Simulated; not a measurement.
# LiTi3Se6: one candidate structure

Aim: relax LiTi3Se6 from this start, structure listed in a database for this formula (P-3m1, No. 164), and see where it ends.

Method: DFT PBEsol, scalar-relativistic, plane waves, PAW.

## Step 1: The system as given

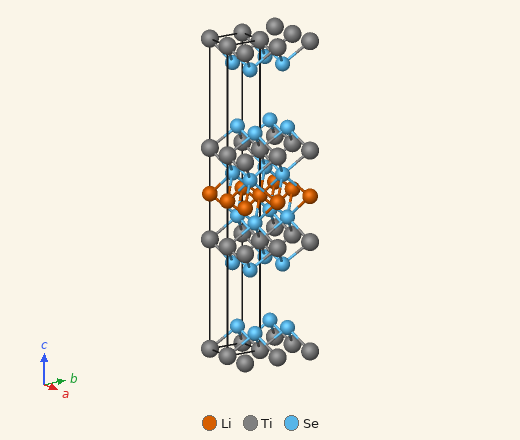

The starting structure, seen slightly off an axis (lithium orange, titanium grey, selenium blue). 2×2×1 cells are drawn. Atoms on the faces are drawn again on the opposite ones.

As a file:

```cif
data_structure
_symmetry_space_group_name_H-M 'P 1'
_symmetry_Int_Tables_number 1
_cell_length_a 3.5978
_cell_length_b 3.5978
_cell_length_c 22.2187
_cell_angle_alpha 90.000
_cell_angle_beta 90.000
_cell_angle_gamma 120.000
_cell_volume 249.07
loop_
_atom_site_label
_atom_site_type_symbol
_atom_site_fract_x
_atom_site_fract_y
_atom_site_fract_z
_atom_site_occupancy
Li1 Li 0.00000 0.00000 0.50000 1
Ti1 Ti 0.00000 0.00000 0.00000 1
Ti2 Ti 0.00000 0.00000 0.35258 1
Ti3 Ti 0.00000 0.00000 0.64742 1
Se1 Se 0.33333 0.66667 0.42405 1
Se2 Se 0.66667 0.33333 0.57595 1
Se3 Se 0.33333 0.66667 0.71335 1
Se4 Se 0.66667 0.33333 0.28665 1
Se5 Se 0.33333 0.66667 0.06793 1
Se6 Se 0.66667 0.33333 0.93207 1
```

## Step 2: Quick check of gap, pressure and forces

input.yaml

```yaml
crystal:
  lattice:
    - [3.597775092, 0.0, 0.0]
    - [-1.798887546, 3.1157646268, 0.0]
    - [0.0, 0.0, 22.21873628]
  atoms:
    - { symbol: Li, position: [0.0, 0.0, 0.5] }
    - { symbol: Ti, position: [0.0, 0.0, 0.0], spin: 1.0 }
    - { symbol: Ti, position: [0.0, 0.0, 0.3525792], spin: 1.0 }
    - { symbol: Ti, position: [0.0, 0.0, 0.6474208], spin: 1.0 }
    - { symbol: Se, position: [0.33333333, 0.66666667, 0.424047] }
    - { symbol: Se, position: [0.66666667, 0.33333333, 0.575953] }
    - { symbol: Se, position: [0.33333333, 0.66666667, 0.71334935] }
    - { symbol: Se, position: [0.66666667, 0.33333333, 0.28665065] }
    - { symbol: Se, position: [0.33333333, 0.66666667, 0.06792885] }
    - { symbol: Se, position: [0.66666667, 0.33333333, 0.93207115] }
basis:
  ecutwfc: 420
kpoints:
  mp_grid: { grid: [6, 6, 1] }
hamiltonian:
  xc: pbesol
scf:
  occupations: { method: gaussian, width: 0.1 }
  lower_state_search: "off"
output:
  forces: true
  stress: true
  eigenvalues: true
  populations: true
magnetization:
  spin_polarized: true
```

Launch:

```bash
$ dft run input.yaml --threads 1 --pin off --max-ram 2560MiB --backend cpu --events-out ev --progress --plain --runs-dir out
```

Log (excerpt; [...] marks lines left out):

```text
Warning: RAYON_NUM_THREADS=1 ignored (pool sized by the plan → 1); use --threads N
[...]
Pseudopotentials: kind: paw
Pseudopotential: Li, paw, valence charge 3, recommended cutoff 420 eV (normal), Li.paw
Pseudopotential: Ti, paw, valence charge 12, recommended cutoff 420 eV (normal), Ti.paw
Pseudopotential: Se, paw, valence charge 16, recommended cutoff 420 eV (normal), Se.paw
Functional definition: PBEsol
[...]
Crystal: 10 atoms, lattice volume = 249.068 Å³
Basis set: ecut = 420 eV, 4791 PW (Γ), exchange–correlation on 50×50×300 points (8 copies of the dense FFT grid, shifted against one another)
Bands: 83, of which v1, the nominal top of the filled ones, is band 68 counted from 1 (67 counted from 0)
Symmetry: 12 space group operations
Space group: P-3m1 (ITA 164), of the structure as read, at distance tolerance 6.3e-5 Å
Magnetic group: BNS 164.85 (UNI 1315), of the structure as read, at distance tolerance 6.3e-5 Å
k-points: 7 of 36
[...]
Starting moments: Σ|m| = 3 μB on 3 of 10 sites
[...]
SCF iter   1: F=—  HF=-40191.029966 eV  |F-HF|=—  |Δ(HF+E_count)|=         —  Δρ=7.70e-2 (↑7.51e-2 ↓7.70e-2)  dr2=1.41e2  dr2_m=7.57e-2  M=2.421 μB ∫|m|=3.345 μB  β_m=1.00  ethr=3.10e-3  ⟨swp⟩=6.9  Hψ=4336  notcnv=0  defer=2
[...]
spin-set hold released at iteration 7 (site moments contracting): the magnetisation degrees of freedom join the quasi-Newton model from the next iteration; the mixer history was flushed
[...]
WARN: the starting moments were not kept: the SCF closed with an absolute magnetisation of 3.0e-5 μB, where they sum to 3 μB in size (3 sites). That is at most 0.1 of that sum. Measured as dr2_m measures the in/out step, that magnetisation stands 9.9e-11 eV from none, at or under the [...]
SCF converged after 33 iterations
Magnetization: 0.0000 μB (67.5000 up, 67.5000 down)
Absolute magnetization: 0.0000 μB (∫|ρ↑−ρ↓|, with the PAW one-centre terms)
Spin contamination: 0.0000 ħ² per cell (⟨S²⟩ above its minimum at these occupations)
[...]
Free energy (F): -40181.633900 eV
[...]
E sigma→0 (E₀):  -40181.628362 eV
Entropy (-TS):   -0.011076 eV (-1.108 meV/atom)
Fermi energy:    6.939899 eV
[...]
--- Forces (eV/Å), atoms counted from 1 ---
  atom   1  Li     0.00000000    -0.00000000     0.00000000
  atom   2  Ti     0.00000000     0.00000000     0.00000000
  atom   3  Ti     0.00000000    -0.00000000     0.15804169
  atom   4  Ti    -0.00000000     0.00000000    -0.15804169
  atom   5  Se     0.00000000     0.00000000    -0.13529378
  atom   6  Se     0.00000000    -0.00000000     0.13529378
  atom   7  Se    -0.00000000     0.00000000    -0.02456976
  atom   8  Se    -0.00000000    -0.00000000     0.02456976
[...]
--- Stress (GPa, compression-positive) ---
       -3.092771       0.000000       0.000000
        0.000000      -3.092771      -0.000000
       -0.000000      -0.000000      -0.845085
  P = ⅓ Tr σ = -2.3435 GPa (-23.435 kbar)
--- Band table (eV; the first three rows and the last of 14) ---
[...]
--- Löwdin populations: 10 sites ---
  site symbol       q [e]    m [muB]
     0     Li      2.3668    -0.0000
     1     Ti     11.2520     0.0000
     2     Ti     11.2960     0.0000
     3     Ti     11.2960     0.0000
     4     Se     16.5546    -0.0000
     5     Se     16.5546    -0.0000
     6     Se     16.2812    -0.0000
     7     Se     16.2812    -0.0000
     8     Se     16.3025    -0.0000
     9     Se     16.3025    -0.0000
  spilling = 0.003797 (of n_electrons = 135.000000)
```

Wall time 25 s (1 thread of Intel Xeon 6975P-C (Granite Rapids), shared host); peak memory 0.75 GiB.

By site:

```csv
atom,Löwdin electrons
Li1,2.37
Ti2,11.25
Ti3,11.30
Ti4,11.30
Se5,16.55
Se6,16.55
Se7,16.28
Se8,16.28
Se9,16.30
Se10,16.30
```

The Löwdin counts miss 0.51 of the 135 electrons, which the atomic orbitals do not span, so they are no charges.

Read-out: pressure -2.3 GPa, largest force 0.16 eV/Å, gap on this mesh none (metal). The gap decides the next run's mesh: 12×12×2 points.

## Step 3: Full relaxation

input.yaml

```yaml
crystal:
  lattice:
    - [3.597775092, 0.0, 0.0]
    - [-1.798887546, 3.1157646268, 0.0]
    - [0.0, 0.0, 22.21873628]
  atoms:
    - { symbol: Li, position: [0.0, 0.0, 0.5] }
    - { symbol: Ti, position: [0.0, 0.0, 0.0] }
    - { symbol: Ti, position: [0.0, 0.0, 0.3525792] }
    - { symbol: Ti, position: [0.0, 0.0, 0.6474208] }
    - { symbol: Se, position: [0.33333333, 0.66666667, 0.424047] }
    - { symbol: Se, position: [0.66666667, 0.33333333, 0.575953] }
    - { symbol: Se, position: [0.33333333, 0.66666667, 0.71334935] }
    - { symbol: Se, position: [0.66666667, 0.33333333, 0.28665065] }
    - { symbol: Se, position: [0.33333333, 0.66666667, 0.06792885] }
    - { symbol: Se, position: [0.66666667, 0.33333333, 0.93207115] }
basis:
  ecutwfc: 420
kpoints:
  mp_grid: { grid: [12, 12, 2] }
hamiltonian:
  xc: pbesol
scf:
  occupations: { method: gaussian, width: 0.1 }
output:
  forces: true
  stress: true
  eigenvalues: true
relax:
  adjacent_minimum: "off"
  f_tol: 0.01
  max_steps: 80
  cell: { stress_tol: 0.05 }
```

Launch:

```bash
$ dft run input.yaml --threads 1 --pin off --max-ram 2560MiB --backend cpu --events-out ev --progress --plain --runs-dir out
```

Log:

```text
Warning: RAYON_NUM_THREADS=1 ignored (pool sized by the plan → 1); use --threads N
Engine: dft, x86_64-unknown-linux-gnu
Pseudopotentials: kind: paw
Pseudopotential: Li, paw, valence charge 3, recommended cutoff 420 eV (normal), Li.paw
Pseudopotential: Ti, paw, valence charge 12, recommended cutoff 420 eV (normal), Ti.paw
Pseudopotential: Se, paw, valence charge 16, recommended cutoff 420 eV (normal), Se.paw
Functional definition: PBEsol
  exchange = pbesol_x
  correlation = pbesol_c
Crystal: 10 atoms, lattice volume = 249.068 Å³
Basis set: ecut = 420 eV, 4791 PW (Γ), exchange–correlation on 50×50×300 points (8 copies of the dense FFT grid, shifted against one another)
Bands: 81, of which v1, the nominal top of the filled ones, is band 68 counted from 1 (67 counted from 0)
Symmetry: 12 space group operations
Space group: P-3m1 (ITA 164), of the structure as read, at distance tolerance 6.3e-5 Å
k-points: 38 of 288
Non-local potential: Li, projectors of the file, l = 0: 3, l = 1: 2, l = 2: 1
Non-local potential: Ti, projectors of the file, l = 0: 3, l = 1: 2, l = 2: 3, l = 3: 1
Non-local potential: Se, projectors of the file, l = 0: 2, l = 1: 2, l = 2: 3, l = 3: 1
PAW form: soft (Blöchl's): semilocal exchange-correlation on the pseudo side does not see the compensation charge
PAW frozen core: Ti, regenerated for the run's functional, and the local potential with it (the file was generated under x = pbe(κ = 0.804, μ = 0.2195149727645171), c = pbe(β = 0.06672455060314922))
PAW frozen core: Se, regenerated for the run's functional, and the local potential with it (the file was generated under x = pbe(κ = 0.804, μ = 0.2195149727645171), c = pbe(β = 0.06672455060314922))
PAW one-centre angular grid: Li, 110 points (default); XC on 64 Gauss nodes
PAW one-centre angular grid: Ti, 590 points (default); XC on 64 Gauss nodes
PAW one-centre angular grid: Se, 590 points (default); XC on 64 Gauss nodes
Initial density: superposition of atomic densities (neutral atoms: chi_scale 0, normalization atom), corrected by the library's trained network
Initial wavefunctions: pseudopotential atomic-orbital guess
Functional: x = pbesol(κ = 0.804, μ = 0.12345679012345678), c = pbesol(β = 0.046)
SCF iter   1: F=—  HF=-40181.673257 eV  |F-HF|=—  |Δ(HF+E_count)|=         —  Δρ=6.10e-3  dr2=1.72e0  ethr=1.77e-3  ⟨swp⟩=6.5  Hψ=11349  notcnv=0
preconditioner: auto → LDOS  [metal: Δε(μ)=0.003 eV  Ē_g=6.918 eV  σ=0.100 eV  W_gap=0.02  n_scr=82 (ndim 8)  ℏωp=16.5 eV  f_vac=0.203  D(μ)=5.92/eV (n_scr^D=32)  β→1.0]
SCF iter   2: F=—  HF=-40181.633587 eV  |F-HF|=—  |Δ(HF+E_count)|=   3.97e-2  Δρ=3.02e-3  dr2=1.18e-1  ethr=1.28e-3  ⟨swp⟩=2.0  Hψ=3858  notcnv=0  defer=182
SCF iter   3: F=—  HF=-40181.630389 eV  |F-HF|=—  |Δ(HF+E_count)|=   3.20e-3  Δρ=1.70e-3  dr2=2.24e-2  ethr=8.70e-5  ⟨swp⟩=2.0  Hψ=5063  notcnv=0  defer=182
SCF iter   4: F=—  HF=-40181.626278 eV  |F-HF|=—  |Δ(HF+E_count)|=   4.11e-3  Δρ=5.66e-4  dr2=2.04e-3  ethr=1.66e-5  ⟨swp⟩=2.0  Hψ=5333  notcnv=0  defer=182
SCF iter   5: F=—  HF=-40181.626143 eV  |F-HF|=—  |Δ(HF+E_count)|=   1.35e-4  Δρ=1.37e-4  dr2=1.46e-4  ethr=1.51e-6  ⟨swp⟩=2.0  Hψ=3456  notcnv=0  defer=182
SCF iter   6: F=—  HF=-40181.626137 eV  |F-HF|=—  |Δ(HF+E_count)|=   5.89e-6  Δρ=3.62e-5  dr2=8.11e-6  ethr=1.08e-7  ⟨swp⟩=2.0  Hψ=3695  notcnv=0  defer=182
SCF iter   7: F=—  HF=-40181.626198 eV  |F-HF|=—  |Δ(HF+E_count)|=   6.06e-5  Δρ=7.94e-6  dr2=2.20e-7  ethr=6.01e-9  ⟨swp⟩=1.9  Hψ=3609  notcnv=0  defer=182
SCF iter   8: F=-40181.626198 eV  HF=-40181.626198 eV  |F-HF|=1.73e-8  |Δ(HF+E_count)|=   3.89e-8  Δρ=2.04e-6  dr2=2.49e-8  ethr=7.41e-11  ⟨swp⟩=9.2  Hψ=11752  notcnv=0
SCF 1 converged in 8 iterations: F = -40181.626198 eV  dr2 = 2.49e-8
relax step   1: F+E_penalty+E_count = -40181.62619767 eV  Δ(F+E_penalty+E_count) = +0.000e0 eV  max|allowed force component| = 1.560e-1 eV/Å  Δτ_max = 0.0000 Å  P = -2.317 GPa  Ω = 249.068 Å³  (8 SCF iters, dr2 threshold 1.00e-7 eV, accepted)
[... from here on, the SCF cycles and remarks between the steps are left out ...]
relax step   2: F+E_penalty+E_count = -40181.66196173 eV  Δ(F+E_penalty+E_count) = -3.576e-2 eV  max|allowed force component| = 2.326e-1 eV/Å  Δτ_max = 0.1681 Å  P = +0.777 GPa  Ω = 227.399 Å³  energy of the carried Pulay correction = +1.686e-3 eV  (9 SCF iters, dr2 threshold 1.00e-6 eV, accepted)
relax step   3: F+E_penalty+E_count = -40181.73953313 eV  Δ(F+E_penalty+E_count) = -7.757e-2 eV  max|allowed force component| = 2.082e-2 eV/Å  Δτ_max = 0.0886 Å  P = -0.153 GPa  Ω = 235.790 Å³  energy of the carried Pulay correction = +1.015e-3 eV  (8 SCF iters, dr2 threshold 1.00e-6 eV, accepted)
relax step   4: F+E_penalty+E_count = -40181.74142916 eV  Δ(F+E_penalty+E_count) = -1.896e-3 eV  max|allowed force component| = 8.061e-3 eV/Å  Δτ_max = 0.0256 Å  P = -0.048 GPa  Ω = 234.210 Å³  energy of the carried Pulay correction = +1.140e-3 eV  (6 SCF iters, dr2 threshold 1.57e-7 eV, accepted)
relax step   5: F+E_penalty+E_count = -40181.75961754 eV  Δ(F+E_penalty+E_count) = -1.819e-2 eV  max|allowed force component| = 1.075e-1 eV/Å  Δτ_max = 0.1952 Å  P = +0.379 GPa  Ω = 223.675 Å³  energy of the carried Pulay correction = +1.991e-3 eV  (9 SCF iters, dr2 threshold 5.79e-8 eV, accepted)
relax step   6: F+E_penalty+E_count = -40181.79578423 eV  Δ(F+E_penalty+E_count) = -3.617e-2 eV  max|allowed force component| = 1.459e-1 eV/Å  Δτ_max = 0.1964 Å  P = +0.452 GPa  Ω = 214.810 Å³  energy of the carried Pulay correction = +2.738e-3 eV  (8 SCF iters, dr2 threshold 7.22e-7 eV, accepted)
relax step   7: F+E_penalty+E_count = -40181.85144753 eV  Δ(F+E_penalty+E_count) = -5.566e-2 eV  max|allowed force component| = 1.598e-1 eV/Å  Δτ_max = 0.1952 Å  P = +0.395 GPa  Ω = 206.702 Å³  energy of the carried Pulay correction = +3.447e-3 eV  (7 SCF iters, dr2 threshold 1.00e-6 eV, accepted)
relax step   8: F+E_penalty+E_count = -40181.90644102 eV  Δ(F+E_penalty+E_count) = -5.499e-2 eV  max|allowed force component| = 1.724e-1 eV/Å  Δτ_max = 0.1950 Å  P = +0.484 GPa  Ω = 199.096 Å³  energy of the carried Pulay correction = +4.135e-3 eV  (7 SCF iters, dr2 threshold 1.00e-6 eV, accepted)
relax step   9: F+E_penalty+E_count = -40181.92581183 eV  Δ(F+E_penalty+E_count) = -1.937e-2 eV  max|allowed force component| = 1.392e-1 eV/Å  Δτ_max = 0.1921 Å  P = -0.571 GPa  Ω = 196.162 Å³  energy of the carried Pulay correction = +4.407e-3 eV  (7 SCF iters, dr2 threshold 1.00e-6 eV, accepted)
relax step  10: F+E_penalty+E_count = -40181.70843208 eV  Δ(F+E_penalty+E_count) = +2.174e-1 eV  max|allowed force component| = 6.157e-1 eV/Å  Δτ_max = 0.1970 Å  P = +5.081 GPa  Ω = 182.917 Å³  energy of the carried Pulay correction = +5.680e-3 eV  (11 SCF iters, dr2 threshold 1.00e-6 eV, rejected (line search))
relax step  11: F+E_penalty+E_count = -40181.92312790 eV  Δ(F+E_penalty+E_count) = +2.684e-3 eV  max|allowed force component| = 1.709e-1 eV/Å  Δτ_max = 0.0772 Å  P = +0.636 GPa  Ω = 196.696 Å³  energy of the carried Pulay correction = +4.357e-3 eV  (11 SCF iters, rejected (line search))
relax step  12: F+E_penalty+E_count = -40181.93014764 eV  Δ(F+E_penalty+E_count) = -4.336e-3 eV  max|allowed force component| = 2.238e-3 eV/Å  Δτ_max = 0.0251 Å  P = +0.002 GPa  Ω = 196.035 Å³  energy of the carried Pulay correction = +4.419e-3 eV  (9 SCF iters, accepted)
relax step  13: F+E_penalty+E_count = -40181.92621881 eV  Δ(F+E_penalty+E_count) = +3.929e-3 eV  max|allowed force component| = 1.928e-3 eV/Å  Δτ_max = 0.0000 Å  P = +0.003 GPa  Ω = 196.035 Å³  stress off target by 1.33e-2 GPa  SCF on the basis re-selected at this cell (its energy is not comparable with the rows above)  (7 SCF iters)
basis re-selected at this cell: Δ(F+E_penalty+E_count) = +3.929e-3 eV, ΔP = +0.001 GPa vs the last step (what re-selecting the basis moved, of the pressure what is left beyond the Pulay correction that the steps carried, after the strain that the cell walked since its last selection, with what the two solves' SCF thresholds leave and, on support functions, any second-order correction that the steps lacked; it is no measure of the basis error at this ecutwfc). The dense FFT grid was sized anew with the basis: this SCF ran on 24×24×125 points, the steps before it on 25×25×150, so part of this shift can come from that change (see relax.cell in the input reference). This SCF's stress stands 1.33e-2 GPa from its target on what of the cell is left free (relax.cell.stress_tol is 5.00e-2 GPa) and its largest allowed force component is 1.93e-3 eV/Å (relax.f_tol is 1.00e-2 eV/Å): within both
SCF converged after 7 iterations
Free energy (F): -40181.926219 eV
Harris-Foulkes:  -40181.926219 eV  (|F-HF|=5.09e-11)
Internal energy: -40181.902213 eV  (E = F + TS)
E sigma→0 (E₀):  -40181.914216 eV
Entropy (-TS):   -0.024005 eV (-2.401 meV/atom)
Fermi energy:    10.232105 eV
--- Per-component energies (eV) ---
  E_band       = -2785.411166
  E_kinetic    = 1555.903016
  E_local      = -17306.659407  (includes V_loc(G=0)·N_el)
  E_nonlocal   = -3565.537615
  E_hartree    = 8357.937218
  E_xc         = -926.563194
  E_vxc        = -974.624962  (∫ρ·V_xc dr)
  E_paw        = -14290.793663  (= ΣΔE_a)
  E_vpaw       = 789.636647  (= ΣTr[D̂ρ^β])
  E_aug_tail   = -0.003307  (compensation charges beyond the density's cutoff)
  E_ewald      = -14012.654116
  E_core_change = 6.468856  (= ΣΔE_core)
  E_smearing   = -0.024005  (= −TS)
  E_closure    = 0.000000  (closes the sum)
  Σ components = -40181.926219   (vs F -40181.926219, Δ=0.00e0)
--- Forces (eV/Å), atoms counted from 1 ---
  atom   1  Li    -0.00000000     0.00000000     0.00000000
  atom   2  Ti    -0.00000000     0.00000000     0.00000000
  atom   3  Ti     0.00000000    -0.00000000     0.00130248
  atom   4  Ti     0.00000000     0.00000000    -0.00130248
  atom   5  Se     0.00000000     0.00000000     0.00159017
  atom   6  Se     0.00000000    -0.00000000    -0.00159017
  atom   7  Se     0.00000000     0.00000000    -0.00192774
  atom   8  Se    -0.00000000    -0.00000000     0.00192774
  atom   9  Se     0.00000000     0.00000000    -0.00008541
  atom  10  Se    -0.00000000    -0.00000000     0.00008541
  max |Σ_I F_I| component: 3.47e-17 eV/Å
--- Stress (GPa, compression-positive) ---
       -0.001943       0.000000      -0.000000
        0.000000      -0.001943       0.000000
       -0.000000       0.000000       0.013332
  P = ⅓ Tr σ = 0.0031 GPa (0.031 kbar)
--- Band table (eV; the first three rows and the last of 38) ---
  k-point 0: bands = ["-47.2014", "-47.2014", "-47.0561", "-37.5949", "-37.5949", "-37.5948", "-37.5948", "-37.5896", "-37.5896", "-37.5895", "-37.5895", "-37.5831", "-37.5829", "-37.2980", "-37.2980", "-37.2980", "-37.2980", "-37.2910", "-37.2910", "-37.2896", "-37.2896", "-37.2896", "-37.2896", "-37.1264", "-37.1264", "-37.1259", "-37.1259", "-37.1174", "-37.1174", "-37.1170", "-37.1170", "-37.1124", "-37.1121", "-35.5812", "-23.5503", "-23.5503", "-23.5503", "-23.5503", "-23.5250", "-23.5250", "-23.4008", "-23.3808", "-23.3808", "-4.2352", "-4.0645", "-3.7176", "-3.1873", "-3.0470", "-2.5249", "4.3089", "5.1242", "5.4584", "7.6710", "7.6710", "7.6848", "7.6848", "7.7963", "7.8254", "7.9464", "7.9464", "9.7784", "10.0892", "10.0892", "10.1162", "10.1162", "10.5002", "10.5002", "10.5024", "10.5024", "10.6039", "10.6558", "10.6558", "10.6916", "10.6916", "11.1101", "11.3910", "13.3070", "13.3070", "13.4183", "13.4183", "13.8463"]
[... 3 lines left out ...]
--- Relaxed structure (12 steps of the walk, 10 accepted, 1 SCFs on fresh bases) ---
  F+E_penalty+E_count = -40181.92621881 eV   max|allowed force component| = 1.928e-3 eV/Å   (the final SCF, on the basis selected at the relaxed cell)
  cell:  # Å, volume = 196.0347 Å³
    - [3.5097284025452176, -1.7620645335931294e-32, -1.5858580802338165e-32]
    - [-1.7548642012726088, 3.0395139569879346, -2.2763179963988918e-17]
    - [-8.342836541249555e-32, -1.6232583429626076e-16, 18.376181758034576]
  atoms:
    - { symbol: Li, position: [-1.5407439555097887e-33, -3.0814879110195774e-33, 0.5] }
    - { symbol: Ti, position: [1.4151295883642577e-33, 3.35847556472623e-34, -9.368976457252266e-20] }
    - { symbol: Ti, position: [-4.165369987057777e-18, -8.330739974115554e-18, 0.32101172157833135] }
    - { symbol: Ti, position: [4.1653699870577725e-18, 8.330739974115551e-18, 0.6789882784216686] }
    - { symbol: Se, position: [0.33333333333333337, 0.6666666666666667, 0.40769935914613464] }
    - { symbol: Se, position: [0.6666666666666665, 0.3333333333333334, 0.5923006408538655] }
    - { symbol: Se, position: [0.33333333333333337, 0.6666666666666667, 0.7607810074625042] }
    - { symbol: Se, position: [0.6666666666666665, 0.33333333333333337, 0.2392189925374961] }
    - { symbol: Se, position: [0.33333333333333337, 0.6666666666666667, 0.08326260457388028] }
    - { symbol: Se, position: [0.6666666666666665, 0.3333333333333333, 0.9167373954261197] }
```

It took 5.7 min on 1 thread of Intel Xeon 6975P-C (Granite Rapids), shared host; peak memory 0.9 GiB.

Step by step:

| step | energy from step 1 (eV/cell) | largest force component (eV/Å) | pressure (GPa) | volume (Å³) |
| --- | --- | --- | --- | --- |
| 1 | 0.0000 | 0.1560 | -2.32 | 249.07 |
| 2 | -0.0358 | 0.2326 | 0.78 | 227.40 |
| 3 | -0.1133 | 0.0208 | -0.15 | 235.79 |
| 4 | -0.1152 | 0.0081 | -0.05 | 234.21 |
| 5 | -0.1334 | 0.1075 | 0.38 | 223.68 |
| 6 | -0.1696 | 0.1459 | 0.45 | 214.81 |
| 7 | -0.2253 | 0.1598 | 0.39 | 206.70 |
| 8 | -0.2802 | 0.1724 | 0.48 | 199.10 |
| 9 | -0.2996 | 0.1392 | -0.57 | 196.16 |
| 10 | -0.0822 | 0.6157 | 5.08 | 182.92 |
| 11 | -0.2969 | 0.1709 | 0.64 | 196.70 |
| 12 | -0.3040 | 0.0022 | 0.00 | 196.03 |
| 13 | -0.3000 | 0.0019 | 0.00 | 196.03 |

Step 1 is the start. Step 13 repeats the geometry before it on a plane-wave basis chosen anew for that cell, so its energy need not be comparable with the rows above. Steps 10, 11 were tried and not accepted.

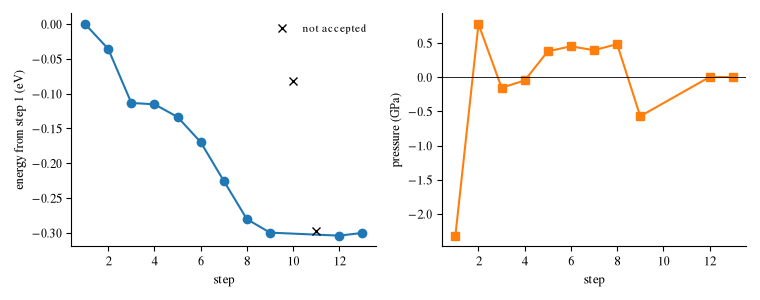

Energy and pressure along the relaxation.

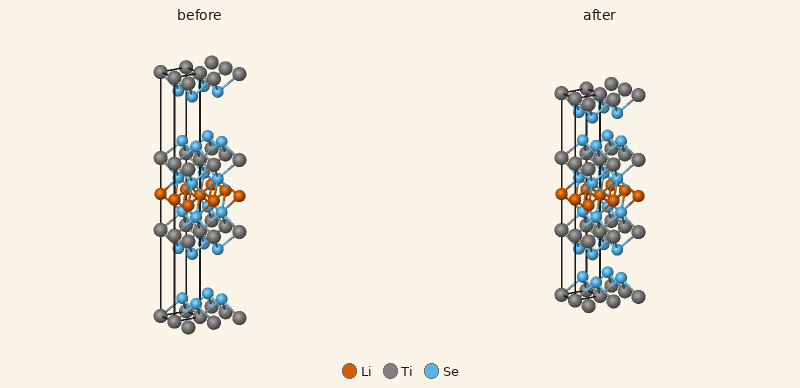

Before and after, at one scale.

|  | before | after | change |
| --- | --- | --- | --- |
| a (Å) | 3.598 | 3.510 | -2.4 % |
| b (Å) | 3.598 | 3.510 | -2.4 % |
| c (Å) | 22.219 | 18.376 | -17.3 % |
| volume (Å³/atom) | 24.91 | 19.60 | -21.3 % |
| shortest distance (Å) | 2.542 | 2.523 | -0.7 % |
| space group (0.01 Å) | P-3m1 | P-3m1 | same |

Forces and stress were held to the start's 12 operations: a distortion of lower symmetry was not tested.

[end of part 1 of 2]
